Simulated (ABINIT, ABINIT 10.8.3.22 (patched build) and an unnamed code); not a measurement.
## Excitons of SiC (F-43m) on ever denser meshes

Aim: follow the lowest exciton of SiC (F-43m) as the mesh is refined.

Method: PBE and many-body steps on it, plane waves, in ABINIT 10.8.3.22 (patched build) and the unnamed code.

## Step 1: Set-up

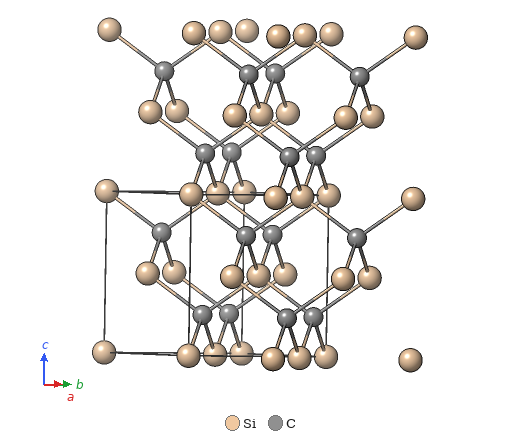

The cell as given, slightly off an axis (silicon light orange, carbon grey). 2×1×2 cells are drawn. This picture shows the conventional cell, with its axes. Bonds to atoms that aren't drawn are left out. Some periodic images of atoms are drawn too.

The cell and positions come from the Crystallography Open Database and are kept as given unless a step says otherwise.

## Step 2: Empty states on the mesh, 6×6×6 mesh, 26 bands

This step: ABINIT 10.8.3.22 (patched build); DFT, PBE, plane waves, norm-conserving pseudopotentials.

The sums over transitions need many empty states on a uniform mesh; this step solves for them.

Contents of run.abi:

```
acell 3*1.0 Angstrom
rprim 
  -0.000000000000 2.179000000000 2.179000000000
  2.179000000000 -0.000000000000 2.179000000000
  2.179000000000 2.179000000000 -0.000000000000
ntypat 2
znucl 14 6
natom 2
typat 1 2
xred 
  0.000000000000 0.000000000000 0.000000000000
  0.250000000000 0.250000000000 0.250000000000
pp_dirpath "pseudos"
pseudos "Si.upf, C.upf"
ecut 37
ngkpt 6 6 6
nshiftk 1
shiftk 0 0 0
kptopt 1
chksymbreak 0
iscf -2
irdden 1
istwfk *1
nband 26
nbdbuf 4
tolwfr 1e-09
nstep 60
prtvol 0
indata_prefix "in"
outdata_prefix "out"
tmpdata_prefix "tmp"
```

On the command line:

```console
abinit run.abi > log
```

Numbers of over 12 decimals in the logs are rounded to 6 here.

What it wrote:

```text
.Version 10.8.3.22 of ABINIT. v10.8.2 released Aug 2026.

 Symmetries : space group F-4 3 m (#216); Bravais cF (face-center cubic)
[... echo of the input left out ...]
== DATASET  1 ==================================================================
-   mpi_nproc: 1, omp_nthreads: -1 (-1 if OMP is not activated)

--- !DatasetInfo
iteration_state: {dtset: 1, }
dimensions: {natom: 2, nkpt: 16, mband: 26, nsppol: 1, nspinor: 1, nspden: 1, mpw: 1524, }
cutoff_energies: {ecut:  37.0, pawecutdg:  -1.0, }
[...]
0.78510    0.78510    0.85604    0.88634    0.88634    0.88634    1.11545    1.48606
   1.48606    1.48606    1.77947    1.77947    1.77947    1.82670    1.82670    2.00745
   2.00745    2.00745
 prteigrs : prtvol=0 or 1, do not print more k-points.

== END DATASET(S) ==============================================================
================================================================================

 -outvars: echo values of variables after computation  --------
            nband          26
             nkpt          16
          spgroup         216
 [... the other variables as echoed above ...]

 Calculation completed.
```

It took 6.7 s on 1 MPI rank of Arm Neoverse V2, shared host; peak memory 0.06 GiB.

This step gave:

- gap: 1.361 eV
- k of the valence top: 0, 0, 0
- k of the conduction bottom: 0.5, 0.5, 0
- least direct gap: 4.553 eV
- k points computed: 16
- lowest point of the top converged band, above the valence top: 36.93 eV

On this mesh the gap is 1.361 eV.

The density comes from a self-consistent run that is not shown.

## Step 3: Screening, 6×6×6 mesh, 22 bands, screening to 119.7 eV

The RPA dielectric matrix is built and inverted for each q.

This step: RPA screening on PBE, plane waves, norm-conserving pseudopotentials.

run.abi: that of step 2 with these lines changed.

```diff
@@ -20,10 +20,11 @@
 chksymbreak 0
-iscf -2
-irdden 1
 istwfk *1
-nband 26
-nbdbuf 4
-tolwfr 1e-09
-nstep 60
-prtvol 0
+occopt 1
+irdwfk 1
+optdriver 3
+nband 22
+ecuteps 4.4
+inclvkb 2
+awtr 1
+symchi 1
 indata_prefix "in"
```

On the command line:

```console
abinit run.abi > log
```

What it wrote:

```text
.Version 10.8.3.22 of ABINIT. v10.8.2 released Aug 2026.

 Symmetries : space group F-4 3 m (#216); Bravais cF (face-center cubic)
[... echo of the input left out ...]
== DATASET  1 ==================================================================
-   mpi_nproc: 1, omp_nthreads: -1 (-1 if OMP is not activated)

--- !DatasetInfo
iteration_state: {dtset: 1, }
dimensions: {natom: 2, nkpt: 16, mband: 22, nsppol: 1, nspinor: 1, nspden: 1, mpw: 1524, }
cutoff_energies: {ecut:  37.0, pawecutdg:  -1.0, }
[...]
--------------------------------------------------------------------------------
[... chi0 elements left out ...]
 For q-point:  0.000010 0.000020 0.000030
  dielectric constant =   7.0845
  dielectric constant without local fields =   7.7347

  Average fulfillment of the sum rule on Im[epsilon] for q-point    1 :     46.68  [%]
[... wings left out ...]
  q-point number  2        q = ( 0.166667, 0.000000, 0.000000) [r.l.u.]
--------------------------------------------------------------------------------
[... chi0 elements left out ...]
  Average fulfillment of the sum rule on Im[epsilon] for q-point    2 :     82.53  [%]

 [... 14 further q-points ...]
```

The job ended after 14 s (1 MPI rank; peak memory 0.15 GiB).

This step gave:

- ε∞ with local fields, on this mesh, along the program's q direction: 7.085
- the same without local fields: 7.735
- plasma frequency: 23.09 eV
- plane waves in the screening matrix: 59

Local fields lower ε∞ by 8 %.

## Step 4: Self-energy, 6×6×6 mesh, 22 bands, screening to 119.7 eV

The self-energy is evaluated for the states that the input lists, and the levels follow from it, in one-shot runs by the linearised quasiparticle equation.

This step: G0W0 on PBE, plane waves, norm-conserving pseudopotentials.

run.abi: that of step 3 with these lines changed.

```diff
@@ -23,8 +23,17 @@
 irdwfk 1
-optdriver 3
+optdriver 4
 nband 22
+gwcalctyp 0
+ecutsigx 37
+symsigma 1
+nkptgw 2
+kptgw 
+  0.0000000000 0.0000000000 0.0000000000
+  0.5000000000 0.5000000000 0.0000000000
+bdgw 
+  2 8
+  3 6
 ecuteps 4.4
-inclvkb 2
-awtr 1
-symchi 1
+irdscr 1
+ppmodel 1
 indata_prefix "in"
```

On the command line:

```console
abinit run.abi > log
```

What it wrote:

```text
.Version 10.8.3.22 of ABINIT. v10.8.2 released Aug 2026.

 Symmetries : space group F-4 3 m (#216); Bravais cF (face-center cubic)
[... echo of the input left out ...]
== DATASET  1 ==================================================================
-   mpi_nproc: 1, omp_nthreads: -1 (-1 if OMP is not activated)

--- !DatasetInfo
iteration_state: {dtset: 1, }
dimensions: {natom: 2, nkpt: 16, mband: 22, nsppol: 1, nspinor: 1, nspden: 1, mpw: 1524, }
cutoff_energies: {ecut:  37.0, pawecutdg:  -1.0, }
[...]
Band     E0 <VxcDFT>   SigX SigC(E0)      Z dSigC/dE  Sig(E)    E-E0       E
[...]
5   8.196 -10.505  -6.372  -3.442   0.824  -0.214  -9.936   0.569   8.766
        6  11.168 -10.770  -5.961  -3.849   0.826  -0.210  -9.977   0.793  11.961

== END DATASET(S) ==============================================================
================================================================================

 -outvars: echo values of variables after computation  --------
           etotal      0.0000000000E+00
            nband          22
             nkpt          16
          spgroup         216
 [... the other variables as echoed above ...]

 Calculation completed.
```

Run time: 3 s. Hardware: 1 MPI rank; peak memory 0.15 GiB.

This step gave:

```
G0W0 gap on the points computed              : 1.890 eV
starting gap on the mesh                     : 1.361 eV
k of the valence top                         : 0, 0, 0
k of the conduction bottom                   : 0.5, 0.5, 0
least direct G0W0 gap on the computed points : 5.515 eV
```

The gap on the mesh goes from 1.36 eV to 1.89 eV, a correction of +0.53 eV.

The gap opens by 0.529 eV; the next steps shift the empty bands rigidly by 0.529 eV. The least direct G0W0 gap is 5.515 eV, so this shift leaves the direct transitions −0.43 eV off.

## Step 5: Excitons

Optical absorption needs the electron-hole interaction, solved here in a basis of vertical transitions on the mesh.

This step: Bethe-Salpeter equation on PBE with a scissors shift, plane waves, norm-conserving pseudopotentials.

run.abi: that of step 4 with these lines changed.

```diff
@@ -23,17 +23,17 @@
 irdwfk 1
-optdriver 4
-nband 22
-gwcalctyp 0
-ecutsigx 37
-symsigma 1
-nkptgw 2
-kptgw 
-  0.0000000000 0.0000000000 0.0000000000
-  0.5000000000 0.5000000000 0.0000000000
-bdgw 
-  2 8
-  3 6
-ecuteps 4.4
+optdriver 99
+bs_calctype 1
+mbpt_sciss 0.529 eV
+bs_loband 2
+nband 6
+bs_exchange_term 1
+bs_coulomb_term 11
+bs_coupling 0
+bs_algorithm 1
+bs_freq_mesh 0 11 0.1 eV
+zcut 0.15 eV
+ecuteps 4
+ecutwfn 18.5
+inclvkb 2
 irdscr 1
-ppmodel 1
 indata_prefix "in"
```

On the command line:

```console
abinit run.abi > log
```

What it wrote:

```text
.Version 10.8.3.22 of ABINIT. v10.8.2 released Aug 2026.

 Symmetries : space group F-4 3 m (#216); Bravais cF (face-center cubic)
[... echo of the input left out ...]
== DATASET  1 ==================================================================
-   mpi_nproc: 1, omp_nthreads: -1 (-1 if OMP is not activated)

--- !DatasetInfo
iteration_state: {dtset: 1, }
dimensions: {natom: 2, nkpt: 16, mband: 6, nsppol: 1, nspinor: 1, nspden: 1, mpw: 544, }
cutoff_energies: {ecut:  18.5, pawecutdg:  -1.0, }
electrons: {nelect:   8.00000000E+00, charge:   0.00000000E+00, occopt:   1.00000000E+00, tsmear:   1.00000000E-02, }

 Exciton: Calculation of dielectric properties by solving the Bethe-Salpeter equation
 in frequency domain and reciprocal space on a transitions basis set.
 Based on a program developed by L. Reining, V. Olevano, F. Sottile,
 S. Albrecht, and G. Onida. Incorporated in ABINIT by M. Giantomassi.

.Using double precision arithmetic ; gwpc =  8

[... cell and pseudopotentials left out ...]
--------------------------------------------------------------------------------

 ==== K-mesh for the wavefunctions ====
 Number of points in the irreducible wedge :    16
[... list of points left out ...]
 Together with 24 symmetry operations and time-reversal symmetry
 yields   216 points in the full Brillouin Zone.

 ==== Q-mesh for the screening function ====
 Number of points in the irreducible wedge :    16
[... list of points left out ...]
 Together with 24 symmetry operations and time-reversal symmetry
 yields   216 points in the full Brillouin Zone.

 vcoul_init : cutoff-mode = AUXILIARY_FUNCTION
 q-points for optical limit:   1
     1)      0.000010    0.000020    0.000030
 setmesh: FFT mesh size selected  =    15x   15x   15
          total number of points  =         3375

 ==== Fundamental parameters for the solution of the Bethe-Salpeter equation: ====
 Algorithm: Direct diagonalization.
 Dimension of the v, W matrices,  npweps  = 59
 Cutoff for the wavefunctions,    npwwfn  = 531
 Number of k-points in the IBZ,   nkibz   = 16
 Highest empty band included,     nband   = 6
 === Spin UP ===
 Number of resonant transitions          1296
 Lowest occupied state                   2
 Highest occupied state                  4
 Lowest unoccupied state                 5
 Highest unoccupied state                6
 Minimum frequency [eV]           Emin    =   0.00
 Maximum frequency [eV]           Emax    =  11.00
 Frequency step [eV]              dE      =   0.10
 Lorentzian broadening [eV]       eta     =   0.15
 RPA L0 with KS energies and KS wavefunctions
 Scissors operator energy [eV] =          0.53
 Local fields effects (v term) included
 Excitonic effects (W term) included
 Full W_GG' included
 W is read from an external SCR file
 Resonant-only calculation (Hermitian case)

 Calculating epsilon_Macro(q-->0,w), along the following directions:
 q = (  0.756738  0.000000  0.000000) [r.l.u.]
 q = (  0.000000  0.756738  0.000000) [r.l.u.]
 q = (  0.000000  0.000000  0.756738) [r.l.u.]
 q = (  0.000000  0.655354  0.655354) [r.l.u.]
 q = (  0.655354  0.000000  0.655354) [r.l.u.]
 q = (  0.655354  0.655354  0.000000) [r.l.u.]
 Number of electrons calculated from density =    7.9983; Expected =    8.0000
 average of density, n =  0.057280
 r_s =    1.6093
 omega_plasma =   23.0864 [eV]

. Writing resonant excitonic Hamiltonian on file out_BSR; file size=   0.01 [Gb].
 Direct diagonalization of the resonant excitonic Hamiltonian, Matrix size= 1296
. Using LAPACK sequential version.
 Excitonic eigenvalues in eV up to n=   32
   4.72433   4.72642   4.72684   4.73061   4.73494   4.73608   5.40511   5.40708
   5.40895   5.41507   5.41529   5.41728   5.43224   5.43393   5.43426   5.43783
   5.43806   5.43938   5.66446   5.66754   5.66777   5.68072   5.68281   5.68303
   5.69363   5.69373   5.69440   5.69454   5.69480   5.69561   5.69692   5.69746

 First excitonic eigenvalue=    4.72 [eV]
 Last  excitonic eigenvalue=   16.47 [eV]

 GW  direct gap       5.08  0.00 [eV]
 EXC direct gap       4.72  0.00 [eV]
 EXC binding energy   0.36  0.00 [eV]

 Excitonic eigenvalues up to the GW energy gap [eV]
  1 (  4.72  0.00)
  2 (  4.73  0.00)
  3 (  4.73  0.00)
  4 (  4.73  0.00)
  5 (  4.73  0.00)
  6 (  4.74  0.00)

 Macroscopic dielectric function:
 omega [eV] <KS_RPA_nlf>  <GW_RPA_nlf>  <BSE>
   0.0000   6.7268   0.0000   6.3098   0.0000   6.8871   0.0000
   0.1000   6.7281   0.0040   6.3109   0.0031   6.8885   0.0043
   0.2000   6.7321   0.0080   6.3140   0.0062   6.8928   0.0086
   0.3000   6.7387   0.0120   6.3192   0.0094   6.8999   0.0129
   0.4000   6.7480   0.0160   6.3264   0.0125   6.9099   0.0172
   0.5000   6.7600   0.0201   6.3358   0.0157   6.9228   0.0217
   0.6000   6.7748   0.0243   6.3474   0.0190   6.9387   0.0262
   0.7000   6.7924   0.0285   6.3611   0.0223   6.9576   0.0307
   0.8000   6.8128   0.0329   6.3770   0.0256   6.9796   0.0354
   0.9000   6.8361   0.0373   6.3952   0.0290   7.0048   0.0402

 Writing KS-RPA macroscopic dielectric function without local fields to file: out_RPA_NLF_MDF
 Writing GW-RPA macroscopic dielectric function without local fields to file: out_GW_NLF_MDF
 Writing EXC Macroscopic dielectric function to file: out_EXC_MDF

== END DATASET(S) ==============================================================
================================================================================

 -outvars: echo values of variables after computation  --------
           etotal      0.0000000000E+00
            nband           6
             nkpt          16
          spgroup         216
 [... the other variables as echoed above ...]

 Calculation completed.
```

Wall time 32 s (1 MPI rank); peak memory 0.09 GiB.

Numbers from this step:

```yaml
direct_gap_of_the_transition_levels: 5.082 eV
transitions_in_the_window: 1296
first_strong_exciton_over_a_fiftieth_of_the_strongest_listed: 4.726 eV
lowest_state: 4.724 eV
binding_of_the_lowest_state_below_the_direct_gap: 0.3573 eV
coulomb_term_of_one_mesh_cell: 0.3504 eV
```

The binding is 1.0 times the screened Coulomb term of one mesh cell (0.35 eV), so it is not shown settled.

The lowest state lies at 4.724 eV, 0.357 eV under the direct gap.

Lines within 3 meV are set at the lowest of them, and the highest group, which the list may cut short, is left out; lines within 3 meV are set at the lowest of them, and the highest group, which the list may cut short, is left out. Lines of the exciton spectrum (strongest = 100):

| position (eV) | lines merged | oscillator strength, relative |
| --- | --- | --- |
| 4.724 | 3 | 13 |
| 4.731 | 1 | 19 |
| 4.735 | 2 | 19 |
| 5.405 | 3 | 8.5 |
| 5.415 | 3 | 100 |

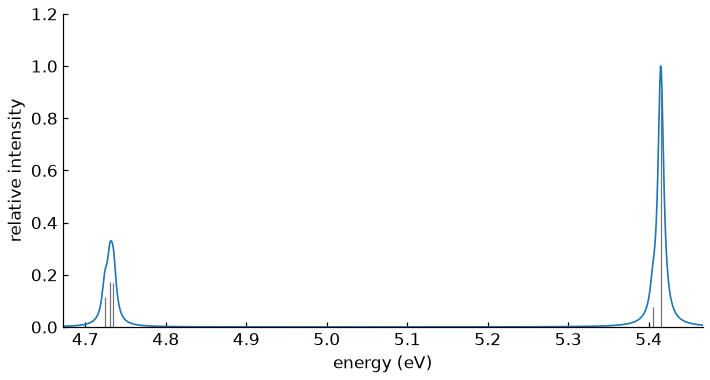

The exciton spectrum, broadened with Lorentzians of width 0.0086 eV; bars mark the lines.

The ε₂ has structure finer than the step of the table below, so its rows give means over 1 eV, whole bins alone (the curve runs from 0 to 10.9 eV). Peaks (eV: height): BSE 5.7: 21.4, 6.6: 34.0; no electron-hole interaction 6.0: 17.1, 7.2: 37.5; Kohn-Sham, no shift 5.5: 18.0, 6.6: 37.6.

Mean over the three Cartesian directions of q; broadening 0.15 eV; transition window only. Limits: finite bands, cutoff and mesh; exciton not shown settled in the k mesh. Table of ε₂ by photon energy; means over each step:

| photon energy (eV) | BSE | no electron-hole interaction | Kohn-Sham, no shift |
| --- | --- | --- | --- |
| 1 | 0.0460 | 0.0329 | 0.0425 |
| 2 | 0.111 | 0.0763 | 0.102 |
| 3 | 0.243 | 0.153 | 0.224 |
| 4 | 0.859 | 0.365 | 1.05 |
| 5 | 7.02 | 2.32 | 6.32 |
| 6 | 18.1 | 10.1 | 12.6 |
| 7 | 15.9 | 20.9 | 18.5 |
| 8 | 6.26 | 8.63 | 8.01 |
| 9 | 5.03 | 7.20 | 6.03 |
| 10 | 3.09 | 4.97 | 3.27 |

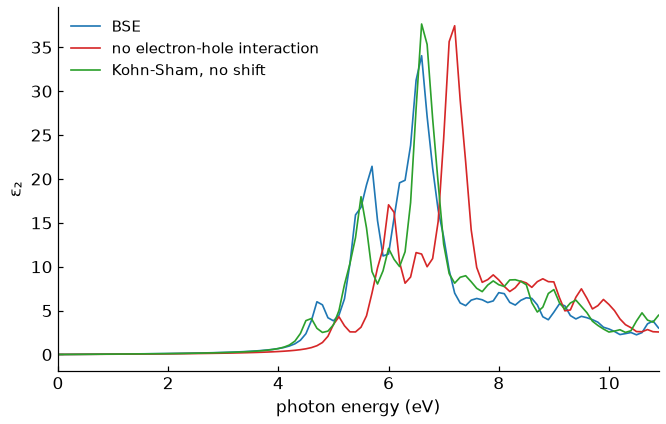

ε₂ against photon energy.

## Step 6: Triplet (no exchange term)

run.abi: that of step 5 with these lines changed.

```diff
@@ -28,3 +28,3 @@
 nband 6
-bs_exchange_term 1
+bs_exchange_term 0
 bs_coulomb_term 11
@@ -32,3 +32,3 @@
 bs_algorithm 1
-bs_freq_mesh 0 11 0.1 eV
+bs_freq_mesh 0 9 0.05 eV
 zcut 0.15 eV
```

On the command line:

```console
abinit run.abi > log
```

What it wrote:

```text
.Version 10.8.3.22 of ABINIT. v10.8.2 released Aug 2026.

 Symmetries : space group F-4 3 m (#216); Bravais cF (face-center cubic)
[... echo of the input left out ...]
== DATASET  1 ==================================================================
-   mpi_nproc: 1, omp_nthreads: -1 (-1 if OMP is not activated)

--- !DatasetInfo
iteration_state: {dtset: 1, }
dimensions: {natom: 2, nkpt: 16, mband: 6, nsppol: 1, nspinor: 1, nspden: 1, mpw: 544, }
cutoff_energies: {ecut:  18.5, pawecutdg:  -1.0, }
electrons: {nelect:   8.00000000E+00, charge:   0.00000000E+00, occopt:   1.00000000E+00, tsmear:   1.00000000E-02, }

 Exciton: Calculation of dielectric properties by solving the Bethe-Salpeter equation
 in frequency domain and reciprocal space on a transitions basis set.
 Based on a program developed by L. Reining, V. Olevano, F. Sottile,
 S. Albrecht, and G. Onida. Incorporated in ABINIT by M. Giantomassi.

.Using double precision arithmetic ; gwpc =  8

[... cell and pseudopotentials left out ...]
--------------------------------------------------------------------------------

 ==== K-mesh for the wavefunctions ====
 Number of points in the irreducible wedge :    16
[... list of points left out ...]
 Together with 24 symmetry operations and time-reversal symmetry
 yields   216 points in the full Brillouin Zone.

 ==== Q-mesh for the screening function ====
 Number of points in the irreducible wedge :    16
[... list of points left out ...]
 Together with 24 symmetry operations and time-reversal symmetry
 yields   216 points in the full Brillouin Zone.

 vcoul_init : cutoff-mode = AUXILIARY_FUNCTION
 q-points for optical limit:   1
     1)      0.000010    0.000020    0.000030
 setmesh: FFT mesh size selected  =    15x   15x   15
[...]
average of density, n =  0.057280
 r_s =    1.6093
 omega_plasma =   23.0864 [eV]

. Writing resonant excitonic Hamiltonian on file out_BSR; file size=   0.01 [Gb].
 Direct diagonalization of the resonant excitonic Hamiltonian, Matrix size= 1296
. Using LAPACK sequential version.
 Excitonic eigenvalues in eV up to n=   32
   4.71551   4.71737   4.71781   4.72198   4.73015   4.73141   5.38461   5.38706
   5.39079   5.40002   5.40106   5.40284   5.43010   5.43032   5.43173   5.43210
   5.43374   5.43387   5.65236   5.65503   5.66002   5.66238   5.67068   5.67190
   5.69091   5.69144   5.69270   5.69287   5.69304   5.69312   5.69359   5.69374

 First excitonic eigenvalue=    4.72 [eV]
 Last  excitonic eigenvalue=   16.41 [eV]

 GW  direct gap       5.08  0.00 [eV]
 EXC direct gap       4.72  0.00 [eV]
 EXC binding energy   0.37  0.00 [eV]

 Excitonic eigenvalues up to the GW energy gap [eV]
  1 (  4.72  0.00)
  2 (  4.72  0.00)
  3 (  4.72  0.00)
  4 (  4.72  0.00)
  5 (  4.73  0.00)
  6 (  4.73  0.00)

 Macroscopic dielectric function:
 omega [eV] <KS_RPA_nlf>  <GW_RPA_nlf>  <BSE>
   0.0000   6.7268   0.0000   6.3098   0.0000   7.0997   0.0000
   0.0500   6.7271   0.0020   6.3101   0.0016   7.1001   0.0023
   0.1000   6.7281   0.0040   6.3109   0.0031   7.1013   0.0047
[...]
0.4000   6.7480   0.0160   6.3264   0.0125   7.1248   0.0189
   0.4500   6.7537   0.0181   6.3309   0.0141   7.1315   0.0214

 Writing KS-RPA macroscopic dielectric function without local fields to file: out_RPA_NLF_MDF
 Writing GW-RPA macroscopic dielectric function without local fields to file: out_GW_NLF_MDF
 Writing EXC Macroscopic dielectric function to file: out_EXC_MDF

== END DATASET(S) ==============================================================
================================================================================

 -outvars: echo values of variables after computation  --------
           etotal      0.0000000000E+00
            nband           6
             nkpt          16
          spgroup         216
 [... the other variables as echoed above ...]

 Calculation completed.
```

Elapsed: 32 s, on 1 MPI rank; peak memory 0.09 GiB.

The lowest triplet lies at 4.716 eV; without spin-orbit coupling triplets are dark, so no spectrum is read.

(Continued in part 2 of 3.)

[Paths, hosts, dates, memory and timing lines, banners, echoed tables and standing remarks are left out of the program output.]

[Logs are printed without paths, hosts, clocks, repeated set-up lines and the standing remarks that a program may print on its own settings, such as how far it seeks lower states.]

[Runs of the session that timed out or met a known fault of the program may be left out.]

[Hosts, paths, dates, database ids (printed as entryN), source tags and the programs' standing remarks are cut or masked in the printed files.]

[G0W0 gaps are taken among the corrected bands and points alone; a level outside them can change the order at an edge.]

[Where the unnamed code stands beside ABINIT at settings called matched, ABINIT's density can come from a denser mesh and the files from another edition; pairs whose starting gaps differed by over 0.03 eV were left out, so agreement reads better than it is.]
